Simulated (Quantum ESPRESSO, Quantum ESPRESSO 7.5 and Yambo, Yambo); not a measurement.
# Quasiparticle gap of Diamond (Fd-3m, 2 atoms a cell) in Yambo

How does a plane-wave GW calculation on Diamond (Fd-3m, 2 atoms a cell) run from the first input to the gap?

Method: PBE and many-body steps on it, plane waves, in Quantum ESPRESSO 7.5 and Yambo 5.3.0.

**Experimental background.**

- Gap 5.47 eV: experimental band gap used as input; bulk crystal (quoted in “Enhanced Electron Emission Performance and Air‐Surface Stability in ScO‐Terminated Diamond for Thermionic Energy Converters”, 2024, pmc:11600692).

- Gap 5.5 eV: band gap, experimental literature value; bulk crystal (quoted in “Fermi level pinning by defects can explain the large reported carbon 1s binding energy variations in diamond”, 2019, arxiv:1902.02958).

**1. Starting point**

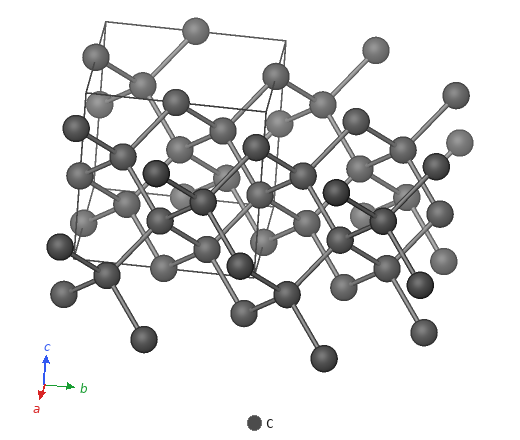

The starting structure, seen slightly off an axis (carbon dark grey). 2×2×1 cells are drawn. This picture shows the conventional cell, with its axes. Some periodic images of atoms are drawn too.

The cell and positions come from the Crystallography Open Database and are kept as given unless a step says otherwise.

**2. Ground state**

This step: Quantum ESPRESSO 7.5; DFT, PBE, plane waves, norm-conserving pseudopotentials.

The ground-state density comes first.

File pw.in:

```
&control
  calculation = 'scf'
  prefix = 'x'
  outdir = 'o'
  pseudo_dir = 'pseudo'
/
&system
  ibrav = 0
  nat = 2
  ntyp = 1
  ecutwfc = 74.0
  nbnd = 9
  force_symmorphic = .true.
/
&electrons
  conv_thr = 1e-10
  electron_maxstep = 80
  mixing_beta = 0.5
/
ATOMIC_SPECIES
  C 12.011 C.upf
CELL_PARAMETERS angstrom
  -0.0000000000 1.7833700000 1.7833700000
  1.7833700000 0.0000000000 1.7833700000
  1.7833700000 1.7833700000 0.0000000000
ATOMIC_POSITIONS crystal
  C 0.0000000000 0.0000000000 0.0000000000
  C 0.2500000000 0.2500000000 0.2500000000
K_POINTS automatic
  10 10 10 0 0 0
```

Started as:

```bash
$ OMP_NUM_THREADS=1 mpirun -n 8 pw.x -nk 8 -in pw.in > pw.out
```

The program printed:

```text
Program PWSCF v.7.5 starts

     This program is part of the open-source Quantum ESPRESSO suite
     for quantum simulation of materials; please cite
         "P. Giannozzi et al., J. Phys.:Condens. Matter 21 395502 (2009);
         "P. Giannozzi et al., J. Phys.:Condens. Matter 29 465901 (2017);
         "P. Giannozzi et al., J. Chem. Phys. 152 154105 (2020);
     in publications or presentations arising from this work. More details at
     Message from routine setup:
     using ibrav=0 with symmetry is DISCOURAGED, use correct ibrav instead

     G-vector sticks info

     bravais-lattice index     =            0
     lattice parameter (alat)  =       4.7660  a.u.
     unit-cell volume          =      76.5510 (a.u.)^3
     number of atoms/cell      =            2
     number of atomic types    =            1
     number of electrons       =         8.00
     number of Kohn-Sham states=            9
     kinetic-energy cutoff     =      74.0000  Ry
     charge density cutoff     =     296.0000  Ry
     scf convergence threshold =      1.0E-10
     mixing beta               =       0.5000
     number of iterations used =            8  plain     mixing
     Exchange-correlation= PBE
                           (   1   4   3   4   0   0   0)

     celldm(1)=   4.766014  celldm(2)=   0.000000  celldm(3)=   0.000000
     celldm(4)=   0.000000  celldm(5)=   0.000000  celldm(6)=   0.000000

     crystal axes: (cart. coord. in units of alat)
               a(1) = (  -0.000000   0.707107   0.707107 )
               a(2) = (   0.707107   0.000000   0.707107 )
               a(3) = (   0.707107   0.707107   0.000000 )

     reciprocal axes: (cart. coord. in units 2 pi/alat)
               b(1) = ( -0.707107  0.707107  0.707107 )
               b(2) = (  0.707107 -0.707107  0.707107 )
               b(3) = (  0.707107  0.707107 -0.707107 )
     Pseudo is Norm-conserving + core correction, Zval =  4.0
     Generated using ONCVPSP code by D. R. Hamann
     Using radial grid of 1248 points,  4 beta functions with:
     C                 4.00    12.01100     C ( 1.00)

     24 Sym. Ops. (no inversion) found

   Cartesian axes

     site n.     atom                  positions (alat units)
         1        C      tau(   1) = (   0.0000000   0.0000000   0.0000000  )
         2        C      tau(   2) = (   0.3535534   0.3535534   0.3535534  )

     number of k points=    47
                       cart. coord. in units 2pi/alat
        k(    1) = (   0.0000000   0.0000000   0.0000000), wk =   0.0020000
        k(    2) = (   0.0707107   0.0707107  -0.0707107), wk =   0.0160000
        k(    3) = (   0.1414214   0.1414214  -0.1414214), wk =   0.0160000
        k(    4) = (   0.2121320   0.2121320  -0.2121320), wk =   0.0160000
        k(    5) = (   0.2828427   0.2828427  -0.2828427), wk =   0.0160000
        k(    6) = (  -0.3535534  -0.3535534   0.3535534), wk =   0.0080000
        k(    7) = (   0.1414214  -0.0000000   0.0000000), wk =   0.0120000
        k(    8) = (   0.2121320   0.0707107  -0.0707107), wk =   0.0480000
        k(    9) = (   0.2828427   0.1414214  -0.1414214), wk =   0.0480000
        k(   10) = (   0.3535534   0.2121320  -0.2121320), wk =   0.0480000
     [... 35 further rows ...]
        k(   46) = (  -0.0707107  -0.3535534   0.6363961), wk =   0.0480000
        k(   47) = (  -0.7071068   0.2828427   0.0000000), wk =   0.0240000

     Dense  grid:     6615 G-vectors     FFT dimensions: (  27,  27,  27)

     Initial potential from superposition of free atoms

     starting charge       7.9999, renormalised to       8.0000
     Starting wfcs are    8 randomized atomic wfcs +    1 random wfcs

     per-process dynamical memory:     9.5 Mb

     Self-consistent Calculation

     iteration #  1     ecut=    74.00 Ry     beta= 0.50

     total energy              =     -24.07578340 Ry
     estimated scf accuracy    <       0.11539603 Ry

     iteration #  2     ecut=    74.00 Ry     beta= 0.50

     total energy              =     -24.07376316 Ry
     estimated scf accuracy    <       0.01688858 Ry

     iteration #  3     ecut=    74.00 Ry     beta= 0.50

     total energy              =     -24.07527951 Ry
     estimated scf accuracy    <       0.00018064 Ry

     iteration #  4     ecut=    74.00 Ry     beta= 0.50

     total energy              =     -24.07530937 Ry
     estimated scf accuracy    <       0.00000626 Ry

     iteration #  5     ecut=    74.00 Ry     beta= 0.50

     total energy              =     -24.07531039 Ry
     estimated scf accuracy    <       0.00000022 Ry

     iteration #  6     ecut=    74.00 Ry     beta= 0.50

     total energy              =     -24.07531037 Ry
     estimated scf accuracy    <       0.00000008 Ry

     iteration #  7     ecut=    74.00 Ry     beta= 0.50

     total energy              =     -24.07531038 Ry
     estimated scf accuracy    <          6.1E-09 Ry

     iteration #  8     ecut=    74.00 Ry     beta= 0.50

     End of self-consistent calculation

          k = 0.0000 0.0000 0.0000 (   869 PWs)   bands (ev):

    -8.1303  13.3585  13.3585  13.3585  18.9841  18.9841  18.9841  26.6878
    32.6551

          k = 0.0707 0.0707-0.0707 (   845 PWs)   bands (ev):

    -7.8537  11.6837  12.9120  12.9120  19.5708  19.5708  19.9297  26.9242
    33.0996

          k = 0.1414 0.1414-0.1414 (   833 PWs)   bands (ev):

    -7.0288   8.4748  12.0326  12.0326  20.7046  20.7046  21.1406  27.5827
    33.8681

          k = 0.2121 0.2121-0.2121 (   827 PWs)   bands (ev):

     [... further k-points ...]

     highest occupied, lowest unoccupied level (ev):    13.3585   17.5877

!    total energy              =     -24.07531038 Ry
     estimated scf accuracy    <          1.2E-11 Ry

     The total energy is the sum of the following terms:
     one-electron contribution =       8.24760137 Ry
     hartree contribution      =       1.93188887 Ry
     xc contribution           =      -8.68011212 Ry
     ewald contribution        =     -25.57468850 Ry

     convergence has been achieved in   8 iterations

     XML data file, charge density, pseudopotentials, collected wavefunctions

=------------------------------------------------------------------------------=
   JOB DONE.
=------------------------------------------------------------------------------=
```

The job ended after 2.4 s (8 MPI ranks of Intel Xeon 6975P-C (Granite Rapids), shared host; peak memory 0.4 GiB; 14 s of CPU time).

Numbers from this step:

```
total energy               : -327.5613 eV
gap                        : 4.229 eV
k of the valence top       : 0, 0, 0
k of the conduction bottom : 0, 0.4, 0.4
least direct gap           : 5.626 eV
```

The gap is indirect, with the least direct gap 1.40 eV higher.

**3. Bands along the symmetry lines**

Levels along a band path, at the cheap level, show where the edges lie and whether the meshes to come will hold them.

File pw.in:

```
&control
  calculation = 'bands'
  prefix = 'x'
  outdir = 'o'
  pseudo_dir = 'pseudo'
/
&system
  ibrav = 0
  nat = 2
  ntyp = 1
  ecutwfc = 74.0
  nbnd = 10
  force_symmorphic = .true.
/
&electrons
  conv_thr = 1e-9
  electron_maxstep = 80
  diago_full_acc = .true.
  diago_thr_init = 5e-6
/
ATOMIC_SPECIES
  C 12.011 C.upf
CELL_PARAMETERS angstrom
  -0.0000000000 1.7833700000 1.7833700000
  1.7833700000 0.0000000000 1.7833700000
  1.7833700000 1.7833700000 0.0000000000
ATOMIC_POSITIONS crystal
  C 0.0000000000 0.0000000000 0.0000000000
  C 0.2500000000 0.2500000000 0.2500000000
K_POINTS crystal
  50
  0.00000000 0.00000000 0.00000000 1
  0.06250000 0.00000000 0.06250000 1
  0.12500000 0.00000000 0.12500000 1
  0.18750000 0.00000000 0.18750000 1
  0.25000000 0.00000000 0.25000000 1
  0.31250000 0.00000000 0.31250000 1
  0.37500000 0.00000000 0.37500000 1
  0.43750000 0.00000000 0.43750000 1
  0.50000000 0.00000000 0.50000000 1
  0.51562500 0.03125000 0.51562500 1
  0.53125000 0.06250000 0.53125000 1
  0.54687500 0.09375000 0.54687500 1
  0.56250000 0.12500000 0.56250000 1
  0.57812500 0.15625000 0.57812500 1
  0.59375000 0.18750000 0.59375000 1
  0.60937500 0.21875000 0.60937500 1
  0.62500000 0.25000000 0.62500000 1
  0.37500000 0.37500000 0.75000000 1
  0.32812500 0.32812500 0.65625000 1
  0.28125000 0.28125000 0.56250000 1
  0.23437500 0.23437500 0.46875000 1
  0.18750000 0.18750000 0.37500000 1
  0.14062500 0.14062500 0.28125000 1
  0.09375000 0.09375000 0.18750000 1
  0.04687500 0.04687500 0.09375000 1
  0.00000000 0.00000000 0.00000000 1
  0.06250000 0.06250000 0.06250000 1
  0.12500000 0.12500000 0.12500000 1
  0.18750000 0.18750000 0.18750000 1
  0.25000000 0.25000000 0.25000000 1
  0.31250000 0.31250000 0.31250000 1
  0.37500000 0.37500000 0.37500000 1
  0.43750000 0.43750000 0.43750000 1
  0.50000000 0.50000000 0.50000000 1
  0.50000000 0.46875000 0.53125000 1
  0.50000000 0.43750000 0.56250000 1
  0.50000000 0.40625000 0.59375000 1
  0.50000000 0.37500000 0.62500000 1
  0.50000000 0.34375000 0.65625000 1
  0.50000000 0.31250000 0.68750000 1
  0.50000000 0.28125000 0.71875000 1
  0.50000000 0.25000000 0.75000000 1
  0.50000000 0.21875000 0.71875000 1
  0.50000000 0.18750000 0.68750000 1
  0.50000000 0.15625000 0.65625000 1
  0.50000000 0.12500000 0.62500000 1
  0.50000000 0.09375000 0.59375000 1
  0.50000000 0.06250000 0.56250000 1
  0.50000000 0.03125000 0.53125000 1
  0.50000000 0.00000000 0.50000000 1
```

The program printed:

```text
[banner, memory and clock lines left out]
Program PWSCF v.7.5 starts

     Atomic positions and unit cell read from directory:
     o/x.save/

     Message from routine setup:
     using ibrav=0 with symmetry is DISCOURAGED, use correct ibrav instead

     G-vector sticks info

     bravais-lattice index     =            0
     lattice parameter (alat)  =       4.7660  a.u.
     unit-cell volume          =      76.5510 (a.u.)^3
     number of atoms/cell      =            2
     number of atomic types    =            1
     number of electrons       =         8.00
     number of Kohn-Sham states=           10
     kinetic-energy cutoff     =      74.0000  Ry
     charge density cutoff     =     296.0000  Ry
     Exchange-correlation= PBE
                           (   1   4   3   4   0   0   0)

     celldm(1)=   4.766014  celldm(2)=   0.000000  celldm(3)=   0.000000
     celldm(4)=   0.000000  celldm(5)=   0.000000  celldm(6)=   0.000000

     crystal axes: (cart. coord. in units of alat)
               a(1) = (  -0.000000   0.707107   0.707107 )
               a(2) = (   0.707107   0.000000   0.707107 )
               a(3) = (   0.707107   0.707107   0.000000 )

     reciprocal axes: (cart. coord. in units 2 pi/alat)
               b(1) = ( -0.707107  0.707107  0.707107 )
               b(2) = (  0.707107 -0.707107  0.707107 )
               b(3) = (  0.707107  0.707107 -0.707107 )
     Pseudo is Norm-conserving + core correction, Zval =  4.0
     Generated using ONCVPSP code by D. R. Hamann
     Using radial grid of 1248 points,  4 beta functions with:
     C                 4.00    12.01100     C ( 1.00)

     24 Sym. Ops. (no inversion) found

   Cartesian axes

     site n.     atom                  positions (alat units)
         1        C      tau(   1) = (   0.0000000   0.0000000   0.0000000  )
         2        C      tau(   2) = (   0.3535534   0.3535534   0.3535534  )

     number of k points=    50
                       cart. coord. in units 2pi/alat
        k(    1) = (   0.0000000   0.0000000   0.0000000), wk =   0.0400000
        k(    2) = (   0.0000000   0.0883883   0.0000000), wk =   0.0400000
        k(    3) = (   0.0000000   0.1767767   0.0000000), wk =   0.0400000
[...]
[... 38 further rows ...]
        k(   49) = (   0.0441942   0.7071068   0.0000000), wk =   0.0400000
        k(   50) = (   0.0000000   0.7071068   0.0000000), wk =   0.0400000

     Dense  grid:     6615 G-vectors     FFT dimensions: (  27,  27,  27)

     The potential is recalculated from file :
     o/x.save/charge-density

     Starting wfcs are    8 randomized atomic wfcs +    2 random wfcs

     Band Structure Calculation

     End of band structure calculation

          k = 0.0000 0.0000 0.0000 (   869 PWs)   bands (ev):

    -8.1303  13.3585  13.3585  13.3585  18.9841  18.9841  18.9841  26.6878
    32.6551  40.2185

          k = 0.0000 0.0884 0.0000 (   857 PWs)   bands (ev):

    -7.9862  12.8048  12.8048  13.0081  18.8721  19.6614  19.6614  26.7808
    32.9077  37.0016

          k = 0.0000 0.1768 0.0000 (   841 PWs)   bands (ev):

    -7.5547  11.6312  11.6312  12.0337  18.5779  21.2005  21.2005  26.6860
    33.5980  34.2423

          k = 0.0000 0.2652-0.0000 (   833 PWs)   bands (ev):

[...]
k =-0.0000 0.4419 0.0000 (   829 PWs)   bands (ev):

[...]
k = 0.0000 0.5303-0.0000 (   817 PWs)   bands (ev):

[...]
k =-0.0000 0.6187 0.0000 (   810 PWs)   bands (ev):

[...]
k = 0.5303 0.5303-0.0000 (   824 PWs)   bands (ev):

[...]
k = 0.1326 0.7071-0.0000 (   812 PWs)   bands (ev):

[...]
k = 0.0884 0.7071-0.0000 (   814 PWs)   bands (ev):

[...]
k = 0.0442 0.7071 0.0000 (   810 PWs)   bands (ev):

     0.6056   0.6056   6.9628   6.9628  18.3335  18.3335  30.1085  30.1085
    36.5032  36.5032

          k = 0.0000 0.7071 0.0000 (   806 PWs)   bands (ev):

     0.5824   0.5824   7.0431   7.0431  18.1846  18.1846  30.1783  30.1783
    36.5918  36.5918

     XML data file, pseudopotentials, collected wavefunctions
```

It took 1.6 s on 8 MPI ranks; peak memory 0.05 GiB; 8.1 s of CPU time.

This step gave:

| Quantity | Value |
| --- | --- |
| gap | 4.190 eV |
| k of the valence top | 0, 0, 0 |
| k of the conduction bottom | 0.375, 0, 0.375 |
| least direct gap | 5.626 eV |

The gap is 4.190 eV, −0.039 eV from the run before at this level.

The electronic bands at the labelled points (eV, zero at the top of the highest filled band; v1 is the highest filled band, c1 the lowest empty one):

```
    point      v4      v3     v2     v1     c1     c2     c3     c4
        Γ  -21.49    0.00   0.00   0.00   5.63   5.63   5.63  13.33
        X  -12.78  -12.78  -6.32  -6.32   4.83   4.83  16.82  16.82
        U  -12.99  -11.74  -9.33  -5.38   5.74  10.80  14.39  15.64
jump to K  -12.99  -11.74  -9.33  -5.38   5.74  10.80  14.39  15.64
        Γ  -21.49    0.00   0.00   0.00   5.63   5.63   5.63  13.33
        L  -15.71  -13.39  -2.81  -2.81   8.52   8.52   8.89  15.71
        W  -11.99  -11.99  -8.33  -8.33  10.68  10.68  12.35  12.35
        X  -12.78  -12.78  -6.32  -6.32   4.83   4.83  16.82  16.82
```

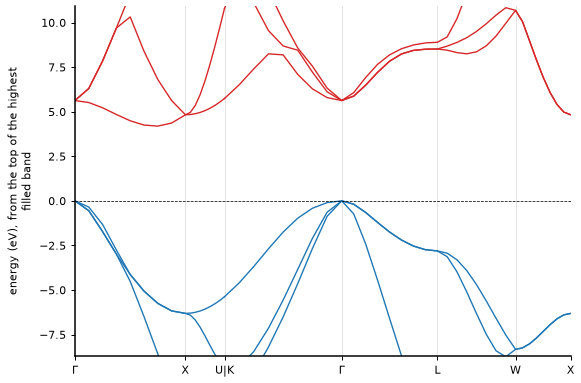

Electronic bands along the path; lines of filled and empty bands in two colours.

**4. Empty states on the mesh, 10×10×10 mesh, 137 bands**

The sums over transitions need many empty states on a uniform mesh; this step solves for them.

File pw.in:

```
&control
  calculation = 'nscf'
  prefix = 'x'
  outdir = 'o'
  pseudo_dir = 'pseudo'
/
&system
  ibrav = 0
  nat = 2
  ntyp = 1
  ecutwfc = 74.0
  nbnd = 137
  force_symmorphic = .true.
/
&electrons
  conv_thr = 1e-9
  electron_maxstep = 80
  diago_full_acc = .true.
  diago_thr_init = 5e-6
/
ATOMIC_SPECIES
  C 12.011 C.upf
CELL_PARAMETERS angstrom
  -0.0000000000 1.7833700000 1.7833700000
  1.7833700000 0.0000000000 1.7833700000
  1.7833700000 1.7833700000 0.0000000000
ATOMIC_POSITIONS crystal
  C 0.0000000000 0.0000000000 0.0000000000
  C 0.2500000000 0.2500000000 0.2500000000
K_POINTS automatic
  10 10 10 0 0 0
```

Started as:

```bash
$ OMP_NUM_THREADS=1 mpirun -n 8 pw.x -nk 4 -in pw.in > pw.out
```

The program printed:

```text
[banner, memory and clock lines left out]
Program PWSCF v.7.5 starts

     Atomic positions and unit cell read from directory:
     o/x.save/

     Message from routine setup:
     using ibrav=0 with symmetry is DISCOURAGED, use correct ibrav instead

     bravais-lattice index     =            0
     lattice parameter (alat)  =       4.7660  a.u.
     unit-cell volume          =      76.5510 (a.u.)^3
     number of atoms/cell      =            2
     number of atomic types    =            1
     number of electrons       =         8.00
     number of Kohn-Sham states=          137
     kinetic-energy cutoff     =      74.0000  Ry
     charge density cutoff     =     296.0000  Ry
     Exchange-correlation= PBE
                           (   1   4   3   4   0   0   0)

     celldm(1)=   4.766014  celldm(2)=   0.000000  celldm(3)=   0.000000
     celldm(4)=   0.000000  celldm(5)=   0.000000  celldm(6)=   0.000000

     crystal axes: (cart. coord. in units of alat)
               a(1) = (  -0.000000   0.707107   0.707107 )
               a(2) = (   0.707107   0.000000   0.707107 )
               a(3) = (   0.707107   0.707107   0.000000 )

     reciprocal axes: (cart. coord. in units 2 pi/alat)
               b(1) = ( -0.707107  0.707107  0.707107 )
               b(2) = (  0.707107 -0.707107  0.707107 )
               b(3) = (  0.707107  0.707107 -0.707107 )
     Pseudo is Norm-conserving + core correction, Zval =  4.0
     Generated using ONCVPSP code by D. R. Hamann
     Using radial grid of 1248 points,  4 beta functions with:
     C                 4.00    12.01100     C ( 1.00)

     24 Sym. Ops. (no inversion) found

   Cartesian axes

     site n.     atom                  positions (alat units)
         1        C      tau(   1) = (   0.0000000   0.0000000   0.0000000  )
         2        C      tau(   2) = (   0.3535534   0.3535534   0.3535534  )

     number of k points=    47
                       cart. coord. in units 2pi/alat
        k(    1) = (   0.0000000   0.0000000   0.0000000), wk =   0.0020000
        k(    2) = (   0.0707107   0.0707107  -0.0707107), wk =   0.0160000
        k(    3) = (   0.1414214   0.1414214  -0.1414214), wk =   0.0160000
[...]
[... 35 further rows ...]
        k(   46) = (  -0.0707107  -0.3535534   0.6363961), wk =   0.0480000
        k(   47) = (  -0.7071068   0.2828427   0.0000000), wk =   0.0240000

     Dense  grid:     6615 G-vectors     FFT dimensions: (  27,  27,  27)

     The potential is recalculated from file :
     o/x.save/charge-density

     Starting wfcs are    8 randomized atomic wfcs +  129 random wfcs

     Band Structure Calculation

     End of band structure calculation

          k = 0.0000 0.0000 0.0000 (   869 PWs)   bands (ev):

    -8.1303  13.3585  13.3585  13.3585  18.9841  18.9841  18.9841  26.6878
    32.6551  40.2185  40.2185  40.9884  40.9884  40.9884  48.1681  60.6130
    60.6130  60.6130  81.5255  81.5255  81.5255  85.7548  85.7548  87.9125
[...]
[... 6 further rows ...]
[...]
293.2677

          k = 0.0707 0.0707-0.0707 (   845 PWs)   bands (ev):

[...]
[... 6 further rows ...]
[...]
289.8433

          k = 0.1414 0.1414-0.1414 (   833 PWs)   bands (ev):

[...]
200.3230 200.3774 200.3774 203.0604 203.4909 203.9202 203.9202 205.7895
     [... 6 further rows ...]
   276.6814 276.6814 277.4526 281.3147 282.8143 282.8143 287.1457 288.6348
   288.6348

          k = 0.2121 0.2121-0.2121 (   827 PWs)   bands (ev):

     [... further k-points ...]

     highest occupied, lowest unoccupied level (ev):    13.3585   17.5877

     XML data file, pseudopotentials, collected wavefunctions
```

The job ended after 9.3 s (8 MPI ranks; peak memory 0.45 GiB).

This step gave:

```yaml
gap: 4.229 eV
k_of_the_valence_top: 0, 0, 0
k_of_the_conduction_bottom: 0, 0.4, 0.4
least_direct_gap: 5.626 eV
k_points_computed: 47
lowest_point_of_the_top_converged_band_above_the_valence_top: 268.4129 eV
```

On this mesh the gap is 4.229 eV.

(Part 1 of 2 ends here.)

[Paths, hosts, dates, memory and timing lines, banners, echoed tables and standing remarks are left out of the program output.]

[Logs are printed without paths, hosts, clocks, repeated set-up lines and the standing remarks that a program may print on its own settings, such as how far it seeks lower states.]

[Runs of the session that timed out or met a known fault of the program may be left out.]

[Hosts, paths, dates, database ids (printed as entryN), source tags and the programs' standing remarks are cut or masked in the printed files.]
